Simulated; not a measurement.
This input was run:

```
crystal:
  lattice:
    - [4.873176151, 0.0, 0.0]
    - [0.0, 4.873176151, 0.0]
    - [0.0, 0.0, 4.873176151]
  atoms:
    - { symbol: Zn, position: [0.5, 0.5, 0.5] }
    - { symbol: Cd, position: [0.5, 0.0, 0.5] }
    - { symbol: Cd, position: [0.5, 0.5, 0.0] }
    - { symbol: Cd, position: [0.0, 0.5, 0.5] }
    - { symbol: Os, position: [0.0, 0.0, 0.0], spin: 2.61 }
basis:
  ecutwfc: 420
kpoints:
  mp_grid: { grid: [8, 8, 8] }
  band_path:
    path:
      - [[0.0, 0.0, 0.0], [0.0, 0.5, 0.0], [0.5, 0.5, 0.0], [0.0, 0.0, 0.0], [0.5, 0.5, 0.5], [0.0, 0.5, 0.0]]
      - [[0.5, 0.5, 0.5], [0.5, 0.5, 0.0]]
    npoints: 14
hamiltonian:
  xc: pbe
scf:
  occupations: { method: gaussian, width: 0.1 }
  n_extra_bands: 12
output:
  forces: true
  stress: true
  eigenvalues: true
  populations: true
  dos: { projected: true, de: 0.02, nscf_kmesh: { grid: [10, 10, 10] } }
  bader: true
  write_density: true
  write_potential: true
  elf: true
  volumetric_format: npy
magnetization:
  spin_polarized: true
checkpoint:
  read: start.run
  write: ck
  compress: false
  write_wavefunctions: false
  write_every: 100000
```

Command:
```bash
dft run input.yaml --threads 1 --pin off --max-ram 2048MiB --backend cpu --events-out ev --progress --plain --runs-dir out
```

Predict the main features of the band structure and density of states. The path is Γ–X–M–Γ–R–X|R–M.

A metal: bands cross the Fermi level along this path. Bands cross the Fermi level on every line of the path. At M the nearest levels lie 0.17 eV below and 0.28 eV above the Fermi level. The density of states at the Fermi level isn't well fixed here: it changes fast, and within 0.3 eV it runs from 2 to 6.3 per eV and cell.

The structure is an invented one, so it need not be a known or stable phase. Spin-orbit coupling is left out, which matters for Os.

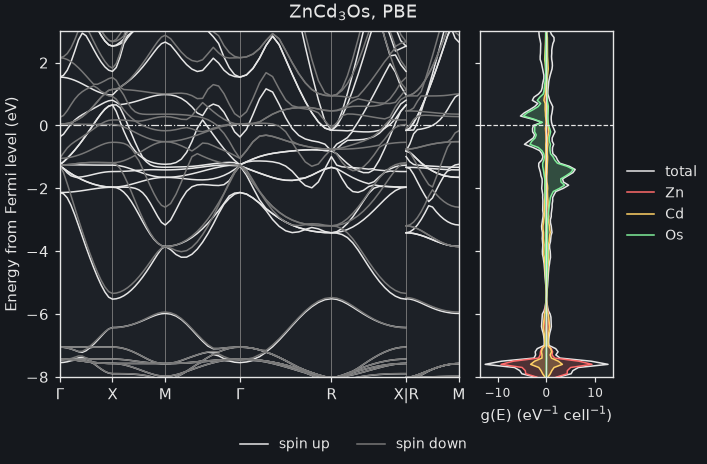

Band structure and density of states. Energies are counted from the Fermi level. The partial curves are projected on Löwdin-orthogonalised atomic shells; they sum to less than the total at higher energies, where shells without a projector contribute. Spin-down states are drawn negative.

Timing: the run behind this (5 atoms in its input, 3 SCF iterations) took 81 s of wall time on one thread of Intel Xeon 6975P-C (Granite Rapids), with a peak memory of 0.78 GiB. The host was shared, so the time is rough. The program was a development build.
